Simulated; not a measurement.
## Run report: LuHg, elastic-constant calculation (part 1 of 2)

LuHg (2 atoms in the cell), computed with DFT, PBEsol, all-electron LAPW, scalar-relativistic; elastic constants from stresses of strained cells, no spin polarisation.

The structure derives from an entry of the Crystallography Open Database. Figures and captions count atoms from 1; the log counts them from 0 in places.

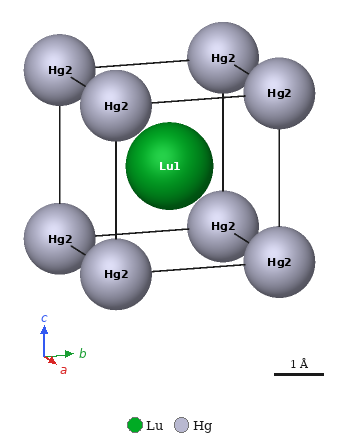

**Figure 1.** The input geometry (spheres-only view of the cell of the calculation, seen slightly off an axis; atoms are numbered from 1 in the order of the input).

Input:
```yaml
crystal:
  lattice:
    - [3.58958827865, 0.0, 0.0]
    - [0.0, 3.58958827865, 0.0]
    - [0.0, 0.0, 3.58958827865]
  atoms:
    - { symbol: Lu, position: [0.5, 0.5, 0.5] }
    - { symbol: Hg, position: [0.0, 0.0, 0.0] }
kpoints:
  mp_grid: { grid: [12, 12, 12] }
scf:
  occupations: { method: fermi_dirac, width: 0.05 }
hamiltonian:
  xc: pbesol
  pseudopotentials: { kind: all_electron, lapw: { basis_error: 0.0005 } }
elastic:
  mode: relaxed_ion
  stencil: four_point
  amplitude: 0.008
```

Machine: 1 thread of Intel Xeon (Granite Rapids), 16 GiB of memory available, shared host.

Command:
```bash
dft run input.yaml --threads 1 --pin off --max-ram 2560MiB --backend cpu --events-out ev --progress --plain --runs-dir out
```

The program's output:
```
LAPW: plane waves up to 8.107 Å⁻¹, error target 5.0e-4 eV per atom; small_component_spin mean_spin; Lu in spheres of 1.532 Å, 35 of its electrons in bands, Dirac shells []; Hg in spheres of 1.483 Å, 44 of its electrons in bands, Dirac shells [] (how accurate: hamiltonian.pseudopotentials.lapw.basis_error, Limitations)
Engine: dft, x86_64-unknown-linux-gnu
Pseudopotentials: kind: all_electron
Pseudopotential: Lu, LAPW, valence charge 35, lapw/all_electron/scalar/gaussian/Lu, Koelling and Harmon's equation, gaussian nucleus
Pseudopotential: Hg, LAPW, valence charge 44, lapw/all_electron/scalar/gaussian/Hg, Koelling and Harmon's equation, gaussian nucleus
Functional definition: PBEsol
  exchange = pbesol_x
  correlation = pbesol_c
Crystal: 2 atoms, lattice volume = 46.252 Å³
Basis set: ecut = 250.4063113606742 eV, 437 PW (Γ), exchange–correlation at level 2
Bands: 48, of which v1, the nominal top of the filled ones, is band 40 counted from 1 (39 counted from 0)
Symmetry: 48 space group operations
Space group: Pm-3m (ITA 221), of the structure as read, at distance tolerance 3.6e-5 Å
k-points: 84 of 1728
Non-local potential: Lu, projectors of the file, none
Non-local potential: Hg, projectors of the file, none
Initial density: superposition of atomic densities (chi_scale 0.1, normalization cell, long waves kept (reshape's long-wave potential 0.00 eV rms))
Initial wavefunctions: plane waves of lowest kinetic energy (no species holds an atomic orbital)
Functional: x = pbesol(κ = 0.804, μ = 0.12345679012345678), c = pbesol(β = 0.046)
iter 1 solved again at ethr=1.98e-4 eV; its pass at ethr=1.00e-1 eV (dr2=1.56e-1 eV) is discarded
SCF iter   1: F=—  HF=-929808.032601 eV  |F-HF|=—  |Δ(HF+E_count)|=         —  Δρ=2.01e-2  dr2=1.56e-1  ethr=1.98e-4  ⟨swp⟩=2.8  Hψ=24366  notcnv=0
preconditioner: auto → Kerker (q_TF=auto, 2.983 Å⁻¹)  [metal: Δε(μ)=0.024 eV  Ē_g=14.584 eV  σ=0.050 eV  W_gap=0.12  n_scr=18 (ndim 8)  ℏωp=32.3 eV  f_vac=0.000  D(μ)=1.58/eV (n_scr^D=18)]
SCF iter   2: F=—  HF=-929807.709759 eV  |F-HF|=—  |Δ(HF+E_count)|=   3.23e-1  Δρ=9.76e-3  dr2=7.13e-2  ethr=1.98e-4  ⟨swp⟩=2.0  Hψ=12506  notcnv=0
SCF iter   3: F=—  HF=-929807.653181 eV  |F-HF|=—  |Δ(HF+E_count)|=   5.66e-2  Δρ=8.35e-3  dr2=4.26e-2  ethr=9.03e-5  ⟨swp⟩=2.0  Hψ=11449  notcnv=0
SCF iter   4: F=—  HF=-929807.651643 eV  |F-HF|=—  |Δ(HF+E_count)|=         —  Δρ=4.48e-3  dr2=1.38e-2  ethr=5.39e-5  ⟨swp⟩=2.0  Hψ=11793  notcnv=0
the basis was enlarged: its passes take 48.3 KiB over the memory plan, 1 of 1 planned eigensolver slots
SCF iter   5: F=—  HF=-929807.645641 eV  |F-HF|=—  |Δ(HF+E_count)|=   6.00e-3  Δρ=3.34e-3  dr2=9.37e-3  ethr=1.74e-5  ⟨swp⟩=2.0  Hψ=11674  notcnv=0
SCF iter   6: F=—  HF=-929807.644941 eV  |F-HF|=—  |Δ(HF+E_count)|=   7.01e-4  Δρ=1.48e-3  dr2=1.91e-3  ethr=1.19e-5  ⟨swp⟩=2.0  Hψ=11343  notcnv=0
iter 7 solved again at ethr=1.25e-7 eV; its pass at ethr=2.42e-6 eV (dr2=9.91e-5 eV) is discarded
SCF iter   7: F=—  HF=-929807.644717 eV  |F-HF|=—  |Δ(HF+E_count)|=   2.24e-4  Δρ=4.33e-4  dr2=9.91e-5  ethr=1.25e-7  ⟨swp⟩=2.0  Hψ=20079  notcnv=0
SCF iter   8: F=—  HF=-929807.644726 eV  |F-HF|=—  |Δ(HF+E_count)|=   9.01e-6  Δρ=1.70e-4  dr2=1.90e-5  ethr=1.25e-7  ⟨swp⟩=2.0  Hψ=11849  notcnv=0
SCF iter   9: F=—  HF=-929807.644726 eV  |F-HF|=—  |Δ(HF+E_count)|=   4.02e-7  Δρ=5.38e-5  dr2=2.53e-6  ethr=2.41e-8  ⟨swp⟩=2.0  Hψ=11849  notcnv=0
SCF iter  10: F=—  HF=-929807.644725 eV  |F-HF|=—  |Δ(HF+E_count)|=   9.20e-7  Δρ=2.71e-5  dr2=5.34e-7  ethr=3.20e-9  ⟨swp⟩=2.0  Hψ=11849  notcnv=0
SCF iter  11: F=—  HF=-929807.644725 eV  |F-HF|=—  |Δ(HF+E_count)|=   4.11e-8  Δρ=1.20e-5  dr2=1.12e-7  ethr=6.75e-10  ⟨swp⟩=2.0  Hψ=11849  notcnv=0
SCF iter  12: F=—  HF=-929807.644725 eV  |F-HF|=—  |Δ(HF+E_count)|=   3.35e-8  Δρ=3.04e-6  dr2=5.87e-9  ethr=1.42e-10  ⟨swp⟩=2.0  Hψ=11849  notcnv=0
SCF iter  13: F=—  HF=-929807.644725 eV  |F-HF|=—  |Δ(HF+E_count)|=   2.44e-9  Δρ=5.98e-7  dr2=2.12e-10  ethr=1.03e-11 (applied; sched 7.44e-12)  ⟨swp⟩=2.0  Hψ=11849  notcnv=0
SCF iter  14: F=—  HF=-929807.644725 eV  |F-HF|=—  |Δ(HF+E_count)|=   2.10e-9  Δρ=1.76e-7  dr2=1.56e-11  ethr=1.03e-11 (applied; sched 1.00e-12)  ⟨swp⟩=2.0  Hψ=11849  notcnv=0
SCF iter  15: F=—  HF=-929807.644725 eV  |F-HF|=—  |Δ(HF+E_count)|=  3.49e-10  Δρ=1.34e-7  dr2=3.82e-12  ethr=1.03e-11 (applied; sched 1.00e-12)  ⟨swp⟩=2.0  Hψ=11849  notcnv=0
SCF iter  16: F=—  HF=-929807.644725 eV  |F-HF|=—  |Δ(HF+E_count)|=    0.00e0  Δρ=7.03e-8  dr2=1.14e-12  ethr=1.03e-11 (applied; sched 1.00e-12)  ⟨swp⟩=2.0  Hψ=11849  notcnv=0
SCF iter  17: F=—  HF=-929807.644725 eV  |F-HF|=—  |Δ(HF+E_count)|=  1.16e-10  Δρ=2.11e-8  dr2=1.74e-13  ethr=1.03e-11 (applied; sched 1.00e-12)  ⟨swp⟩=2.0  Hψ=11849  notcnv=0
SCF iter  18: F=-929807.644725 eV  HF=-929807.644725 eV  |F-HF|=5.82e-10  |Δ(HF+E_count)|=   1.16e-9  Δρ=1.39e-8  dr2=3.94e-14  ethr=1.03e-11 (applied; sched 1.00e-12)  ⟨swp⟩=2.0  Hψ=11849  notcnv=0
SCF 1 converged in 18 iterations: F = -929807.644725 eV  dr2 = 3.94e-14
Crystal: 2 atoms, lattice volume = 45.512 Å³
Basis set: ecut = 253.11343939942972 eV, 437 PW (Γ), exchange–correlation at level 2
Symmetry: 16 space group operations
k-points: 196 of 1728
Initial density: handed on by an earlier stage of this run
Initial wavefunctions: plane waves of lowest kinetic energy (no species holds an atomic orbital; no wavefunctions were taken with the density)
iter 1 solved again at ethr=1.01e-6 eV; its pass at ethr=1.00e-1 eV (dr2=8.01e-4 eV) is discarded
SCF iter   1: F=—  HF=-929807.641170 eV  |F-HF|=—  |Δ(HF+E_count)|=         —  Δρ=8.46e-4  dr2=8.00e-4  ethr=1.01e-6  ⟨swp⟩=4.1  Hψ=66663  notcnv=0
preconditioner: auto → Kerker (q_TF=auto, 2.991 Å⁻¹)  [metal: Δε(μ)=0.009 eV  Ē_g=15.158 eV  σ=0.050 eV  W_gap=0.04  n_scr=18 (ndim 8)  ℏωp=32.6 eV  f_vac=0.000  D(μ)=1.46/eV (n_scr^D=6)]
SCF iter   2: F=—  HF=-929807.640912 eV  |F-HF|=—  |Δ(HF+E_count)|=   2.58e-4  Δρ=5.13e-4  dr2=3.10e-4  ethr=1.01e-6  ⟨swp⟩=2.0  Hψ=27643  notcnv=0
SCF iter   3: F=—  HF=-929807.640851 eV  |F-HF|=—  |Δ(HF+E_count)|=   6.09e-5  Δρ=3.46e-4  dr2=1.51e-4  ethr=3.92e-7  ⟨swp⟩=2.0  Hψ=27643  notcnv=0
SCF iter   4: F=—  HF=-929807.640812 eV  |F-HF|=—  |Δ(HF+E_count)|=   3.93e-5  Δρ=1.78e-4  dr2=4.08e-5  ethr=1.91e-7  ⟨swp⟩=2.0  Hψ=27643  notcnv=0
iter 5 solved again at ethr=2.72e-9 eV; its pass at ethr=5.16e-8 eV (dr2=2.15e-6 eV) is discarded
SCF iter   5: F=—  HF=-929807.640808 eV  |F-HF|=—  |Δ(HF+E_count)|=   3.53e-6  Δρ=5.48e-5  dr2=2.15e-6  ethr=2.72e-9  ⟨swp⟩=2.0  Hψ=46872  notcnv=0
SCF iter   6: F=—  HF=-929807.640800 eV  |F-HF|=—  |Δ(HF+E_count)|=   8.28e-6  Δρ=4.34e-5  dr2=1.20e-6  ethr=2.72e-9  ⟨swp⟩=2.5  Hψ=27745  notcnv=0
SCF iter   7: F=—  HF=-929807.640800 eV  |F-HF|=—  |Δ(HF+E_count)|=   1.27e-8  Δρ=2.39e-5  dr2=4.31e-7  ethr=1.52e-9  ⟨swp⟩=2.0  Hψ=27643  notcnv=0
SCF iter   8: F=—  HF=-929807.640800 eV  |F-HF|=—  |Δ(HF+E_count)|=   2.33e-8  Δρ=6.71e-6  dr2=4.91e-8  ethr=5.46e-10  ⟨swp⟩=2.0  Hψ=27643  notcnv=0
SCF iter   9: F=—  HF=-929807.640800 eV  |F-HF|=—  |Δ(HF+E_count)|=   1.12e-8  Δρ=2.43e-6  dr2=4.14e-9  ethr=6.21e-11  ⟨swp⟩=2.0  Hψ=27643  notcnv=0
SCF iter  10: F=—  HF=-929807.640800 eV  |F-HF|=—  |Δ(HF+E_count)|=  6.98e-10  Δρ=9.56e-7  dr2=5.71e-10  ethr=1.03e-11 (applied; sched 5.24e-12)  ⟨swp⟩=2.0  Hψ=27643  notcnv=0
SCF iter  11: F=—  HF=-929807.640800 eV  |F-HF|=—  |Δ(HF+E_count)|=   2.10e-9  Δρ=2.87e-7  dr2=6.73e-11  ethr=1.03e-11 (applied; sched 1.00e-12)  ⟨swp⟩=2.0  Hψ=27643  notcnv=0
SCF iter  12: F=—  HF=-929807.640800 eV  |F-HF|=—  |Δ(HF+E_count)|=   1.51e-9  Δρ=8.65e-8  dr2=6.35e-12  ethr=1.03e-11 (applied; sched 1.00e-12)  ⟨swp⟩=2.0  Hψ=27643  notcnv=0
SCF iter  13: F=—  HF=-929807.640800 eV  |F-HF|=—  |Δ(HF+E_count)|=   1.51e-9  Δρ=4.01e-8  dr2=8.70e-13  ethr=1.03e-11 (applied; sched 1.00e-12)  ⟨swp⟩=2.0  Hψ=27643  notcnv=0
SCF iter  14: F=—  HF=-929807.640800 eV  |F-HF|=—  |Δ(HF+E_count)|=   1.75e-9  Δρ=2.34e-8  dr2=2.58e-13  ethr=1.03e-11 (applied; sched 1.00e-12)  ⟨swp⟩=2.0  Hψ=27643  notcnv=0
SCF iter  15: F=-929807.640800 eV  HF=-929807.640800 eV  |F-HF|=6.98e-10  |Δ(HF+E_count)|=  3.49e-10  Δρ=1.47e-8  dr2=3.40e-14  ethr=1.03e-11 (applied; sched 1.00e-12)  ⟨swp⟩=2.0  Hψ=27643  notcnv=0
SCF 2 converged in 15 iterations: F = -929807.640800 eV  dr2 = 3.40e-14
Crystal: 2 atoms, lattice volume = 45.882 Å³
Basis set: ecut = 251.7507788038398 eV, 437 PW (Γ), exchange–correlation at level 2
iter 1 solved again at ethr=2.33e-7 eV; its pass at ethr=1.00e-1 eV (dr2=1.84e-4 eV) is discarded
SCF iter   1: F=—  HF=-929807.643866 eV  |F-HF|=—  |Δ(HF+E_count)|=         —  Δρ=4.05e-4  dr2=1.83e-4  ethr=2.33e-7  ⟨swp⟩=4.5  Hψ=70454  notcnv=0
preconditioner: auto → Kerker (q_TF=auto, 2.987 Å⁻¹)  [metal: Δε(μ)=0.024 eV  Ē_g=15.121 eV  σ=0.050 eV  W_gap=0.12  n_scr=18 (ndim 8)  ℏωp=32.4 eV  f_vac=0.000  D(μ)=1.44/eV (n_scr^D=6)]
SCF iter   2: F=—  HF=-929807.643806 eV  |F-HF|=—  |Δ(HF+E_count)|=   6.06e-5  Δρ=2.46e-4  dr2=7.14e-5  ethr=2.31e-7  ⟨swp⟩=2.0  Hψ=27643  notcnv=0
SCF iter   3: F=—  HF=-929807.643792 eV  |F-HF|=—  |Δ(HF+E_count)|=   1.39e-5  Δρ=1.67e-4  dr2=3.50e-5  ethr=9.03e-8  ⟨swp⟩=2.0  Hψ=27643  notcnv=0
SCF iter   4: F=—  HF=-929807.643783 eV  |F-HF|=—  |Δ(HF+E_count)|=   9.06e-6  Δρ=8.47e-5  dr2=9.32e-6  ethr=4.44e-8  ⟨swp⟩=2.0  Hψ=27643  notcnv=0
iter 5 solved again at ethr=6.79e-10 eV; its pass at ethr=1.18e-8 eV (dr2=5.36e-7 eV) is discarded
SCF iter   5: F=—  HF=-929807.643782 eV  |F-HF|=—  |Δ(HF+E_count)|=   9.86e-7  Δρ=2.67e-5  dr2=5.36e-7  ethr=6.79e-10  ⟨swp⟩=2.0  Hψ=46877  notcnv=0
SCF iter   6: F=—  HF=-929807.643780 eV  |F-HF|=—  |Δ(HF+E_count)|=   1.78e-6  Δρ=2.11e-5  dr2=2.93e-7  ethr=6.79e-10  ⟨swp⟩=2.4  Hψ=27728  notcnv=0
SCF iter   7: F=—  HF=-929807.643780 eV  |F-HF|=—  |Δ(HF+E_count)|=   1.29e-8  Δρ=1.21e-5  dr2=1.09e-7  ethr=3.70e-10  ⟨swp⟩=2.0  Hψ=27643  notcnv=0
SCF iter   8: F=—  HF=-929807.643780 eV  |F-HF|=—  |Δ(HF+E_count)|=   3.61e-9  Δρ=3.69e-6  dr2=1.51e-8  ethr=1.38e-10  ⟨swp⟩=2.0  Hψ=27643  notcnv=0
SCF iter   9: F=—  HF=-929807.643780 eV  |F-HF|=—  |Δ(HF+E_count)|=   3.84e-9  Δρ=1.25e-6  dr2=1.15e-9  ethr=1.91e-11  ⟨swp⟩=2.0  Hψ=27643  notcnv=0
SCF iter  10: F=—  HF=-929807.643780 eV  |F-HF|=—  |Δ(HF+E_count)|=   1.40e-9  Δρ=4.64e-7  dr2=1.50e-10  ethr=1.03e-11 (applied; sched 1.45e-12)  ⟨swp⟩=2.0  Hψ=27643  notcnv=0
SCF iter  11: F=—  HF=-929807.643780 eV  |F-HF|=—  |Δ(HF+E_count)|=  3.49e-10  Δρ=1.56e-7  dr2=1.57e-11  ethr=1.03e-11 (applied; sched 1.00e-12)  ⟨swp⟩=2.0  Hψ=27643  notcnv=0
SCF iter  12: F=—  HF=-929807.643780 eV  |F-HF|=—  |Δ(HF+E_count)|=  4.66e-10  Δρ=8.15e-8  dr2=4.35e-12  ethr=1.03e-11 (applied; sched 1.00e-12)  ⟨swp⟩=2.0  Hψ=27643  notcnv=0
SCF iter  13: F=—  HF=-929807.643780 eV  |F-HF|=—  |Δ(HF+E_count)|=  5.82e-10  Δρ=5.80e-8  dr2=2.50e-12  ethr=1.03e-11 (applied; sched 1.00e-12)  ⟨swp⟩=2.0  Hψ=27643  notcnv=0
SCF iter  14: F=—  HF=-929807.643780 eV  |F-HF|=—  |Δ(HF+E_count)|=   1.28e-9  Δρ=3.11e-8  dr2=7.35e-13  ethr=1.03e-11 (applied; sched 1.00e-12)  ⟨swp⟩=2.0  Hψ=27643  notcnv=0
SCF iter  15: F=—  HF=-929807.643780 eV  |F-HF|=—  |Δ(HF+E_count)|=  5.82e-10  Δρ=1.51e-8  dr2=5.11e-14  ethr=1.03e-11 (applied; sched 1.00e-12)  ⟨swp⟩=2.0  Hψ=27643  notcnv=0
SCF iter  16: F=-929807.643780 eV  HF=-929807.643780 eV  |F-HF|=5.82e-10  |Δ(HF+E_count)|=  3.49e-10  Δρ=1.18e-8  dr2=1.44e-14  ethr=1.03e-11 (applied; sched 1.00e-12)  ⟨swp⟩=2.0  Hψ=27643  notcnv=0
SCF 3 converged in 16 iterations: F = -929807.643780 eV  dr2 = 1.44e-14
Crystal: 2 atoms, lattice volume = 46.622 Å³
Basis set: ecut = 249.07965151717593 eV, 437 PW (Γ), exchange–correlation at level 2
iter 1 solved again at ethr=1.98e-7 eV; its pass at ethr=1.00e-1 eV (dr2=1.57e-4 eV) is discarded
SCF iter   1: F=—  HF=-929807.643822 eV  |F-HF|=—  |Δ(HF+E_count)|=         —  Δρ=3.76e-4  dr2=1.56e-4  ethr=1.98e-7  ⟨swp⟩=4.5  Hψ=70712  notcnv=0
preconditioner: auto → Kerker (q_TF=auto, 2.979 Å⁻¹)  [metal: Δε(μ)=0.006 eV  Ē_g=15.042 eV  σ=0.050 eV  W_gap=0.03  n_scr=18 (ndim 8)  ℏωp=32.2 eV  f_vac=0.000  D(μ)=1.40/eV (n_scr^D=6)]
SCF iter   2: F=—  HF=-929807.643767 eV  |F-HF|=—  |Δ(HF+E_count)|=   5.45e-5  Δρ=2.29e-4  dr2=6.12e-5  ethr=1.97e-7  ⟨swp⟩=2.0  Hψ=27643  notcnv=0
SCF iter   3: F=—  HF=-929807.643755 eV  |F-HF|=—  |Δ(HF+E_count)|=   1.20e-5  Δρ=1.57e-4  dr2=3.11e-5  ethr=7.74e-8  ⟨swp⟩=2.0  Hψ=27643  notcnv=0
SCF iter   4: F=—  HF=-929807.643747 eV  |F-HF|=—  |Δ(HF+E_count)|=   7.92e-6  Δρ=8.16e-5  dr2=8.74e-6  ethr=3.94e-8  ⟨swp⟩=2.0  Hψ=27643  notcnv=0
iter 5 solved again at ethr=8.17e-10 eV; its pass at ethr=1.11e-8 eV (dr2=6.45e-7 eV) is discarded
SCF iter   5: F=—  HF=-929807.643746 eV  |F-HF|=—  |Δ(HF+E_count)|=   9.67e-7  Δρ=2.72e-5  dr2=6.45e-7  ethr=8.17e-10  ⟨swp⟩=2.0  Hψ=46879  notcnv=0
SCF iter   6: F=—  HF=-929807.643745 eV  |F-HF|=—  |Δ(HF+E_count)|=   1.67e-6  Δρ=2.04e-5  dr2=2.81e-7  ethr=8.17e-10  ⟨swp⟩=2.4  Hψ=27719  notcnv=0
SCF iter   7: F=—  HF=-929807.643745 eV  |F-HF|=—  |Δ(HF+E_count)|=   7.33e-9  Δρ=1.17e-5  dr2=1.01e-7  ethr=3.55e-10  ⟨swp⟩=2.0  Hψ=27643  notcnv=0
SCF iter   8: F=—  HF=-929807.643745 eV  |F-HF|=—  |Δ(HF+E_count)|=   1.51e-9  Δρ=3.51e-6  dr2=1.40e-8  ethr=1.28e-10  ⟨swp⟩=2.0  Hψ=27643  notcnv=0
SCF iter   9: F=—  HF=-929807.643745 eV  |F-HF|=—  |Δ(HF+E_count)|=   2.79e-9  Δρ=1.16e-6  dr2=1.08e-9  ethr=1.78e-11  ⟨swp⟩=2.0  Hψ=27648  notcnv=0
SCF iter  10: F=—  HF=-929807.643745 eV  |F-HF|=—  |Δ(HF+E_count)|=   1.05e-9  Δρ=4.71e-7  dr2=1.59e-10  ethr=1.03e-11 (applied; sched 1.36e-12)  ⟨swp⟩=2.0  Hψ=27643  notcnv=0
SCF iter  11: F=—  HF=-929807.643745 eV  |F-HF|=—  |Δ(HF+E_count)|=  4.66e-10  Δρ=1.58e-7  dr2=1.55e-11  ethr=1.03e-11 (applied; sched 1.00e-12)  ⟨swp⟩=2.0  Hψ=27643  notcnv=0
SCF iter  12: F=—  HF=-929807.643745 eV  |F-HF|=—  |Δ(HF+E_count)|=   1.16e-9  Δρ=7.92e-8  dr2=3.99e-12  ethr=1.03e-11 (applied; sched 1.00e-12)  ⟨swp⟩=2.0  Hψ=27643  notcnv=0
SCF iter  13: F=—  HF=-929807.643745 eV  |F-HF|=—  |Δ(HF+E_count)|=  6.98e-10  Δρ=5.58e-8  dr2=2.30e-12  ethr=1.03e-11 (applied; sched 1.00e-12)  ⟨swp⟩=2.0  Hψ=27643  notcnv=0
SCF iter  14: F=—  HF=-929807.643745 eV  |F-HF|=—  |Δ(HF+E_count)|=  2.33e-10  Δρ=3.03e-8  dr2=6.95e-13  ethr=1.03e-11 (applied; sched 1.00e-12)  ⟨swp⟩=2.0  Hψ=27643  notcnv=0
SCF iter  15: F=—  HF=-929807.643745 eV  |F-HF|=—  |Δ(HF+E_count)|=  5.82e-10  Δρ=1.45e-8  dr2=4.69e-14  ethr=1.03e-11 (applied; sched 1.00e-12)  ⟨swp⟩=2.0  Hψ=27643  notcnv=0
[... 36 lines left out ...]
SCF iter   6: F=—  HF=-929807.642965 eV  |F-HF|=—  |Δ(HF+E_count)|=   3.84e-9  Δρ=8.22e-6  dr2=1.92e-8  ethr=6.63e-11  ⟨swp⟩=2.0  Hψ=42448  notcnv=0
SCF iter   7: F=—  HF=-929807.642965 eV  |F-HF|=—  |Δ(HF+E_count)|=   3.61e-9  Δρ=4.87e-6  dr2=6.84e-9  ethr=2.43e-11  ⟨swp⟩=2.0  Hψ=42448  notcnv=0
SCF iter   8: F=—  HF=-929807.642965 eV  |F-HF|=—  |Δ(HF+E_count)|=   3.26e-9  Δρ=1.42e-6  dr2=8.24e-10  ethr=1.03e-11 (applied; sched 8.66e-12)  ⟨swp⟩=2.0  Hψ=42448  notcnv=0
SCF iter   9: F=—  HF=-929807.642965 eV  |F-HF|=—  |Δ(HF+E_count)|=  8.15e-10  Δρ=3.39e-7  dr2=9.26e-11  ethr=1.03e-11 (applied; sched 1.04e-12)  ⟨swp⟩=2.0  Hψ=42448  notcnv=0
SCF iter  10: F=—  HF=-929807.642965 eV  |F-HF|=—  |Δ(HF+E_count)|=  1.16e-10  Δρ=1.81e-7  dr2=2.80e-11  ethr=1.03e-11 (applied; sched 1.00e-12)  ⟨swp⟩=2.0  Hψ=42448  notcnv=0
SCF iter  11: F=—  HF=-929807.642965 eV  |F-HF|=—  |Δ(HF+E_count)|=    0.00e0  Δρ=6.32e-8  dr2=3.71e-12  ethr=1.03e-11 (applied; sched 1.00e-12)  ⟨swp⟩=2.0  Hψ=42448  notcnv=0
SCF iter  12: F=—  HF=-929807.642965 eV  |F-HF|=—  |Δ(HF+E_count)|=  1.16e-10  Δρ=2.80e-8  dr2=4.69e-13  ethr=1.03e-11 (applied; sched 1.00e-12)  ⟨swp⟩=2.0  Hψ=42448  notcnv=0
SCF iter  13: F=-929807.642965 eV  HF=-929807.642965 eV  |F-HF|=0.00e0  |Δ(HF+E_count)|=  4.66e-10  Δρ=1.37e-8  dr2=4.31e-14  ethr=1.03e-11 (applied; sched 1.00e-12)  ⟨swp⟩=2.0  Hψ=42448  notcnv=0
SCF 6 converged in 13 iterations: F = -929807.642965 eV  dr2 = 4.31e-14
Basis set: ecut = 250.4089823969426 eV, 437 PW (Γ), exchange–correlation at level 2
iter 1 solved again at ethr=6.40e-8 eV; its pass at ethr=1.00e-1 eV (dr2=5.06e-5 eV) is discarded
```

Run time: the PBEsol elastic-constant run behind this (2 atoms in its input) took 15 min (wall time) on one thread of Intel Xeon 6975P-C (Granite Rapids). The machine was shared, and the program was a development build.
